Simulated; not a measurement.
# Molecular dynamics of CH7Al2BOSi (part 1 of 2)

- system: CH7Al2BOSi
- method: RKS r2SCAN-d4/def2-SVP

The geometry comes from this level: PBE0-D4/def2-TZVP. Figures and captions count atoms from 1; the log counts them from 0 in places.

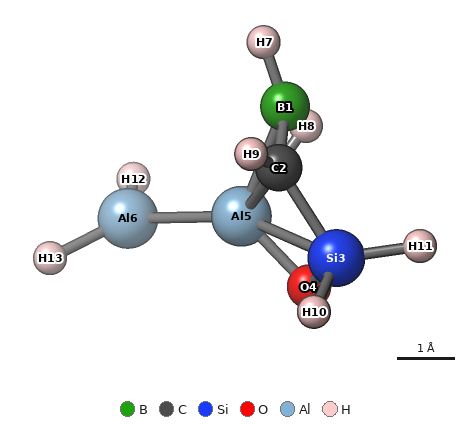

The structure as given in the input (ball-and-stick view, seen at a tilt; atoms are numbered from 1 in the order of the input). Sticks mark near contacts.

Input
```yaml
crystal:
  periodic: [false, false, false]
  atoms:
    - {symbol: B, position_ang: [-1.338745, 0.956129, -0.481237]}
    - {symbol: C, position_ang: [0.070094, 1.381127, -0.521253]}
    - {symbol: Si, position_ang: [1.365876, 0.524456, -1.591920]}
    - {symbol: O, position_ang: [1.199947, -1.004055, -0.984718]}
    - {symbol: Al, position_ang: [0.084597, -0.596623, 0.279791]}
    - {symbol: Al, position_ang: [-0.424276, -1.932294, 2.425243]}
    - {symbol: H, position_ang: [-2.296506, 1.530279, -0.059382]}
    - {symbol: H, position_ang: [-1.568016, -0.252547, -0.743854]}
    - {symbol: H, position_ang: [0.309392, 2.366152, -0.126431]}
    - {symbol: H, position_ang: [2.716726, 1.098543, -1.352601]}
    - {symbol: H, position_ang: [1.083059, 0.582056, -3.050037]}
    - {symbol: H, position_ang: [-1.678052, -2.906709, 2.508032]}
    - {symbol: H, position_ang: [0.496409, -1.781313, 3.713168]}
basis:
  gaussian: {orbitals: def2-SVP}
hamiltonian: {xc: {name: r2SCAN}, dispersion: d4}
md: {timestep: 2 fs, n_steps: 20, ensemble: nvt_nose_hoover, temperature: 500, initial_velocities: maxwell_boltzmann, seed: 265}
```

Launched with:
```bash
dft run in.yaml --threads 4 --pin off --events-out ev --progress --plain --max-ram 10444MiB
```

What the program printed
```
Functional definition: r2SCAN
  name "r2SCAN"
  cite "Furness, Kaplan, Ning, Perdew & Sun, J. Phys. Chem. Lett. 11, 8208 (2020) doi:10.1021/acs.jpclett.0c02405"
  cite "Furness, Kaplan, Ning, Perdew & Sun, J. Phys. Chem. Lett. 11, 9248 (2020) doi:10.1021/acs.jpclett.0c03077"
  parent r2scan
  parameter k0 = 0.174
  parameter k1 = 0.065
  parameter a1 = 4.9479
  exchange = r2scan_x(k0 = k0, k1 = k1, a1 = a1)
  correlation = r2scan_c
1443 factors; their error is unknown
mean field evaluation 1: about -24921.4238 eV, gradient 7.2e1 eV
mean field evaluation 2: about -24809.6545 eV, gradient 1.9e2 eV
mean field evaluation 4: about -24932.4490 eV, gradient 2.0e1 eV
mean field evaluation 8: about -24933.4647 eV, gradient 1.6e-1 eV
mean field evaluation 16: about -24933.3859 eV, gradient 4.7e-4 eV
mean field -24933.38592667 eV, -916.2850323490 hartree, gradient 1.8e-5 eV, S^2 0.000000; 0 other end points of the search recorded, 0 dependent functions left out
the calculation of the forces begins
reference -24933.38594230 eV, -916.2850329234 hartree; 33, 33 occupied and 98, 98 virtual orbitals, 1443 factors
md step     0: t =     0.00 fs  T =   500.0 K  F+E_penalty+E_count = -24933.46962836 eV  E_kin = 0.710930 eV  conserved = -24932.75869836 eV  (29 SCF iters)
these checks for a lower state are left out or cut short: starts, cluster_reference, orbital_swaps, neighbouring_geometries, increment
1443 factors; their error is unknown
mean field -24933.21412042 eV, -916.2787185860 hartree, gradient 2.5e-5 eV, S^2 0.000000; 0 other end points of the search recorded, 0 dependent functions left out
[... from here on the field's lines of each further geometry are left out, up to the last ...]
md step     1: t =     2.00 fs  T =   409.0 K  F+E_penalty+E_count = -24933.29779253 eV  E_kin = 0.581486 eV  conserved = -24932.71631701 eV  (29 SCF iters, 5 dispersion substeps)
md step     2: t =     4.00 fs  T =   345.3 K  F+E_penalty+E_count = -24933.22729829 eV  E_kin = 0.491032 eV  conserved = -24932.73635979 eV  (31 SCF iters, 5 dispersion substeps)
md step     3: t =     6.00 fs  T =   271.9 K  F+E_penalty+E_count = -24933.11660860 eV  E_kin = 0.386630 eV  conserved = -24932.73024677 eV  (31 SCF iters, 5 dispersion substeps)
md step     4: t =     8.00 fs  T =   192.9 K  F+E_penalty+E_count = -24932.99636811 eV  E_kin = 0.274261 eV  conserved = -24932.72262503 eV  (31 SCF iters, 5 dispersion substeps)
md step     5: t =    10.00 fs  T =   152.4 K  F+E_penalty+E_count = -24932.94704712 eV  E_kin = 0.216712 eV  conserved = -24932.73115873 eV  (32 SCF iters, 5 dispersion substeps)
md step     6: t =    12.00 fs  T =   160.1 K  F+E_penalty+E_count = -24932.93442017 eV  E_kin = 0.227640 eV  conserved = -24932.70800721 eV  (31 SCF iters, 5 dispersion substeps)
md step     7: t =    14.00 fs  T =   266.1 K  F+E_penalty+E_count = -24933.12355606 eV  E_kin = 0.378381 eV  conserved = -24932.74711957 eV  (32 SCF iters, 5 dispersion substeps)
md step     8: t =    16.00 fs  T =   257.8 K  F+E_penalty+E_count = -24933.09510256 eV  E_kin = 0.366563 eV  conserved = -24932.73150498 eV  (30 SCF iters, 5 dispersion substeps)
md step     9: t =    18.00 fs  T =   231.6 K  F+E_penalty+E_count = -24933.04134043 eV  E_kin = 0.329244 eV  conserved = -24932.71615264 eV  (31 SCF iters, 5 dispersion substeps)
md step    10: t =    20.00 fs  T =   276.4 K  F+E_penalty+E_count = -24933.13293962 eV  E_kin = 0.392992 eV  conserved = -24932.74529694 eV  (31 SCF iters, 5 dispersion substeps)
md step    11: t =    22.00 fs  T =   261.0 K  F+E_penalty+E_count = -24933.08140623 eV  E_kin = 0.371101 eV  conserved = -24932.71716371 eV  (31 SCF iters, 5 dispersion substeps)
md step    12: t =    24.00 fs  T =   252.9 K  F+E_penalty+E_count = -24933.08826548 eV  E_kin = 0.359519 eV  conserved = -24932.73719400 eV  (30 SCF iters, 5 dispersion substeps)
md step    13: t =    26.00 fs  T =   212.1 K  F+E_penalty+E_count = -24933.00866039 eV  E_kin = 0.301634 eV  conserved = -24932.71704822 eV  (30 SCF iters, 5 dispersion substeps)
md step    14: t =    28.00 fs  T =   247.9 K  F+E_penalty+E_count = -24933.06341039 eV  E_kin = 0.352425 eV  conserved = -24932.72272355 eV  (30 SCF iters, 5 dispersion substeps)
md step    15: t =    30.00 fs  T =   301.6 K  F+E_penalty+E_count = -24933.16305252 eV  E_kin = 0.428887 eV  conserved = -24932.74811997 eV  (30 SCF iters, 5 dispersion substeps)
md step    16: t =    32.00 fs  T =   250.3 K  F+E_penalty+E_count = -24933.04992682 eV  E_kin = 0.355896 eV  conserved = -24932.71034936 eV  (30 SCF iters, 5 dispersion substeps)
md step    17: t =    34.00 fs  T =   267.8 K  F+E_penalty+E_count = -24933.09554813 eV  E_kin = 0.380757 eV  conserved = -24932.73348575 eV  (30 SCF iters, 5 dispersion substeps)
md step    18: t =    36.00 fs  T =   274.2 K  F+E_penalty+E_count = -24933.09758796 eV  E_kin = 0.389920 eV  conserved = -24932.72900537 eV  (30 SCF iters, 5 dispersion substeps)
md step    19: t =    38.00 fs  T =   262.6 K  F+E_penalty+E_count = -24933.07373143 eV  E_kin = 0.373449 eV  conserved = -24932.72438911 eV  (32 SCF iters, 5 dispersion substeps)
the calculation of the forces begins
reference -24932.97920506 eV, -916.2700856057 hartree; 33, 33 occupied and 98, 98 virtual orbitals, 1443 factors
1443 factors; their error is unknown
mean field evaluation 192: about -24933.0610 eV, gradient 2.9e-2 eV
mean field -24932.97918945 eV, -916.2700850318 hartree, gradient 8.4e-6 eV, S^2 0.000000; 1 other end points of the search recorded, 0 dependent functions left out
the calculation of the forces begins
reference -24932.97920506 eV, -916.2700856057 hartree; 33, 33 occupied and 98, 98 virtual orbitals, 1443 factors
md step    20: t =    40.00 fs  T =   251.2 K  F+E_penalty+E_count = -24933.06309775 eV  E_kin = 0.357197 eV  conserved = -24932.73281087 eV  (30 SCF iters, 5 dispersion substeps)
```

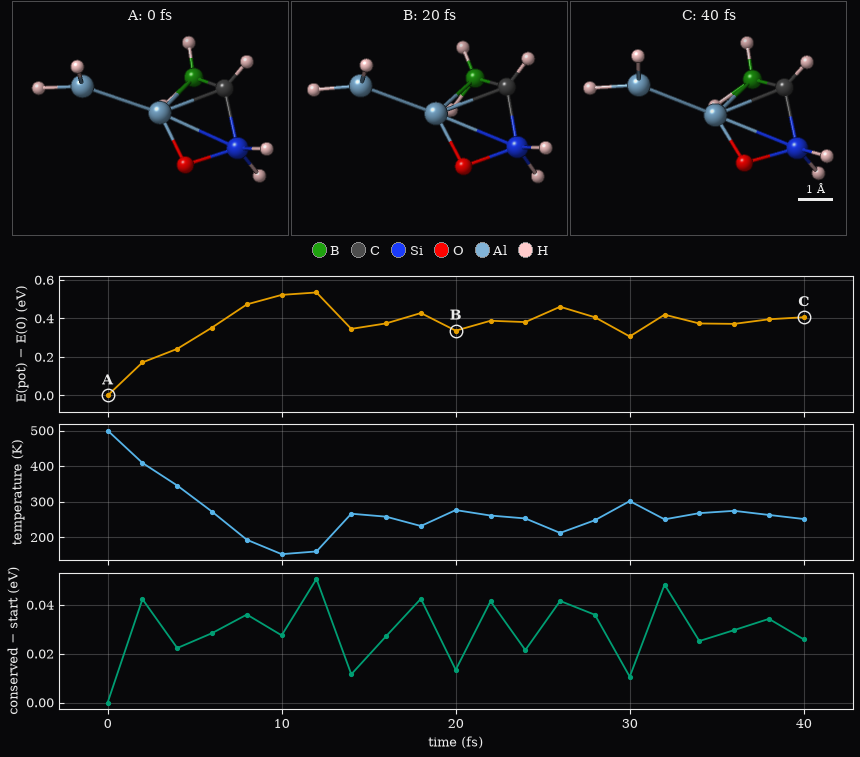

Frames of the molecular dynamics (ball-and-stick, seen at a tilt) above the curves, on which the letters mark them. The trajectory kept here has 21 frames over 40 fs. The temperature starts at 500 K, ranges from 152 to 500 K and averages 260 K over the second half. The potential energy ends 0.407 eV above its first value. The conserved quantity stays within 0.051 eV. After an unweighted best fit of the last frame on the first, the root-mean-square displacement is 0.16 Å, and H12 has moved furthest (0.29 Å).

```
Total energy: -24933.06311337 eV, -916.2731691790 hartree
Atom 0 at    -1.282669     0.942911    -0.512227 Å, force    -1.117744     0.003531     0.864906 eV/Å
Atom 1 at     0.108108     1.445858    -0.517873 Å, force     0.377533    -1.464398    -0.711096 eV/Å
Atom 2 at     1.389395     0.566146    -1.617319 Å, force    -0.307603     0.568033    -0.255354 eV/Å
Atom 3 at     1.176384    -0.941570    -0.974620 Å, force     1.164096    -1.419140    -1.080884 eV/Å
Atom 4 at     0.040980    -0.689436     0.238775 Å, force    -1.082280     0.498342     1.318421 eV/Å
Atom 5 at    -0.433261    -1.943649     2.486417 Å, force     0.121167     0.157174     0.215360 eV/Å
Atom 6 at    -2.243690     1.540891    -0.033924 Å, force     0.217439    -0.342493    -0.246579 eV/Å
Atom 7 at    -1.668790    -0.390719    -0.665054 Å, force     1.001011     1.435559    -0.104497 eV/Å
Atom 8 at     0.418845     2.402944    -0.112912 Å, force    -0.447125     0.534093     0.271950 eV/Å
Atom 9 at     2.800078     1.013669    -1.549489 Å, force     0.145669     0.166652     0.263135 eV/Å
Atom 10 at     1.005827     0.666427    -3.054136 Å, force    -0.018842    -0.123885    -0.091647 eV/Å
Atom 11 at    -1.516785    -3.072787     2.769674 Å, force    -0.083629    -0.056401    -0.211756 eV/Å
Atom 12 at     0.339935    -1.518556     3.834622 Å, force     0.030308     0.042933    -0.231959 eV/Å
Dipole moment:    -0.033156     0.009566     0.117064 e Å
```

Trajectory as extended XYZ (Å, eV, eV/Å), 16 of the 21 frames kept, from step=0 to step=20
```
13
Properties=species:S:1:pos:R:3:forces:R:3 step=0 time_fs=0.0 energy=-24933.46963 temperature=500.0
B    -1.3387    0.9561   -0.4812   -0.0954  -0.0624  -0.0728
C     0.0701    1.3811   -0.5213    0.1484  -0.1068  -0.0340
Si    1.3659    0.5245   -1.5919    0.2750   0.6515  -0.4523
O     1.1999   -1.0041   -0.9847    0.1799  -0.8633  -0.0135
Al    0.0846   -0.5966    0.2798   -0.3574  -0.0113   0.4268
Al   -0.4243   -1.9323    2.4252    0.0072   0.0279  -0.0562
H    -2.2965    1.5303   -0.0594   -0.2424   0.1360   0.1112
H    -1.5680   -0.2525   -0.7439   -0.0237  -0.1694  -0.0083
H     0.3094    2.3662   -0.1264    0.0508   0.3736   0.1366
H     2.7167    1.0985   -1.3526    0.1031   0.0519   0.0228
H     1.0831    0.5821   -3.0500   -0.0311   0.0107  -0.1236
H    -1.6781   -2.9067    2.5080   -0.0420  -0.0371   0.0147
H     0.4964   -1.7813    3.7132    0.0275  -0.0013   0.0486
13
Properties=species:S:1:pos:R:3:forces:R:3 step=1 time_fs=2.0 energy=-24933.29779 temperature=409.0
B    -1.3415    0.9429   -0.4954    0.6708   2.1488   0.6801
C     0.0777    1.4146   -0.5249   -0.8061  -2.5360  -0.7057
Si    1.3610    0.5270   -1.5913    0.4205   0.7409  -0.3954
O     1.2012   -1.0153   -0.9867    0.1071  -0.4636  -0.0731
Al    0.0833   -0.6069    0.2855   -0.1247   0.2371   0.2652
Al   -0.4276   -1.9337    2.4281    0.2264   0.1893  -0.1100
H    -2.3009    1.5305   -0.0479    0.0051  -0.1156  -0.0622
H    -1.5187   -0.2029   -0.7044   -0.4891  -1.7192  -0.5471
H     0.3870    2.3246   -0.1185    0.3049   2.0450   0.7815
H     2.7042    1.1543   -1.3532   -0.0419  -0.1777   0.0097
H     1.0914    0.6172   -3.0571   -0.0331  -0.1160  -0.0108
H    -1.6663   -2.9096    2.4775   -0.1341  -0.1434   0.1280
H     0.5473   -1.7158    3.6741   -0.1057  -0.0897   0.0397
13
Properties=species:S:1:pos:R:3:forces:R:3 step=3 time_fs=6.0 energy=-24933.11661 temperature=271.9
B    -1.3390    0.9412   -0.5152    0.9909   1.3333   0.9048
C     0.0865    1.4611   -0.5364    0.0473  -0.4166   0.7713
Si    1.3531    0.5352   -1.5918    0.5491   0.4937  -0.3063
O     1.2042   -1.0400   -0.9912    0.0365   0.5028  -0.1280
Al    0.0803   -0.6263    0.2978    0.0743   0.3447  -0.1560
Al   -0.4331   -1.9355    2.4333    0.4440   0.3220  -0.1283
H    -2.3041    1.5104   -0.0374    0.0216  -0.3164  -0.2021
H    -1.4786   -0.2985   -0.6927   -0.3016   0.0317  -0.4257
H     0.5446    2.4072   -0.0465   -1.3203  -1.1505  -0.8230
H     2.6710    1.2384   -1.3536   -0.0705  -0.4499   0.0195
H     1.1042    0.6701   -3.0680   -0.0530  -0.2873   0.1487
H    -1.6585   -2.9332    2.4347   -0.0576  -0.1309   0.2852
H     0.6312   -1.5987    3.5998   -0.3607  -0.2767   0.0401
13
Properties=species:S:1:pos:R:3:forces:R:3 step=4 time_fs=8.0 energy=-24932.99637 temperature=192.9
B    -1.3326    0.9499   -0.5201    1.1319   0.2437   0.6804
C     0.0903    1.4808   -0.5395   -0.1216  -0.8780   0.6703
Si    1.3503    0.5404   -1.5927    0.4107   0.1632  -0.1718
O     1.2059   -1.0512   -0.9939    0.0060   0.9555  -0.1016
Al    0.0790   -0.6352    0.3037    0.0514   0.3235  -0.4442
Al   -0.4349   -1.9358    2.4357    0.3675   0.2603  -0.1727
H    -2.3023    1.4823   -0.0436   -0.2223  -0.1774  -0.1072
H    -1.4808   -0.3766   -0.7158   -0.0297   1.1947  -0.1843
H     0.5624    2.4089   -0.0439   -1.3203  -0.9971  -0.7537
H     2.6493    1.2562   -1.3529    0.1177  -0.4185   0.0501
H     1.1079    0.6814   -3.0657   -0.0803  -0.3111   0.0879
H    -1.6596   -2.9535    2.4284    0.0802  -0.0261   0.3258
H     0.6545   -1.5543    3.5646   -0.3912  -0.3326   0.1210
```

Timing: the run behind this (13 atoms in its input) took 49 s (wall time) on 4 threads of Intel Xeon at 2.8 GHz. The host was shared, and the program was a development build.
